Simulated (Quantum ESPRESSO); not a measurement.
# MoS₂ and WS₂ side by side

MoS₂ and WS₂ in single layers of one structure, both computed with PBE in Quantum ESPRESSO. They differ in one element alone, Mo and W, which stand in one column of the periodic table. Each panel has its zero at its own valence-band top.

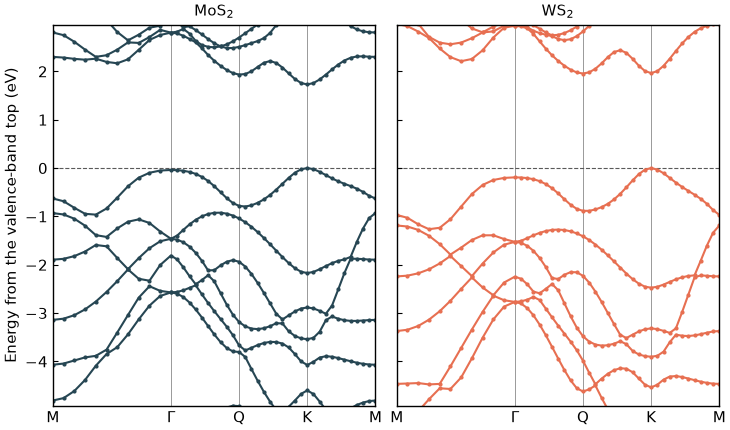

| compound | a (Å) | gap on the path (eV) | kind | valence top | conduction bottom |
| --- | --- | --- | --- | --- | --- |
| MoS₂ | 3.17 | 1.73 | direct | K | K |
| WS₂ | 3.15 | 1.96 | nearly direct | K | Q |

From MoS₂ to WS₂ the gap rises, from 1.73 to 1.96 eV. MoS₂ is direct and WS₂ is nearly direct. Spin–orbit coupling is left out, which matters most for the heaviest of them.

Wall times in the study that this comes from, which may hold more runs than are used here (Quantum ESPRESSO's pw.x, PBE, 3 atoms, cutoff 544.2 eV), on shared hosts:

| run | formula | k-mesh | hardware | wall time |
| --- | --- | --- | --- | --- |
| SCF | MoS2 | 12×12×1 | 4 MPI ranks of Intel Xeon 6975P-C (Granite Rapids) | 24 s |
| bands at fixed density | MoS2 | – | 4 MPI ranks of Intel Xeon 6975P-C (Granite Rapids) | 16 s |
| SCF | WS2 | 12×12×1 | 4 MPI ranks of AMD EPYC 9R45 (Zen 5) | 11 s |
| bands at fixed density | WS2 | – | 4 MPI ranks of AMD EPYC 9R45 (Zen 5) | 7.8 s |

Each time is that of one step. Some steps read the files of earlier runs, which need not all be listed here.

[This study's Quantum ESPRESSO runs used version 7.5.]
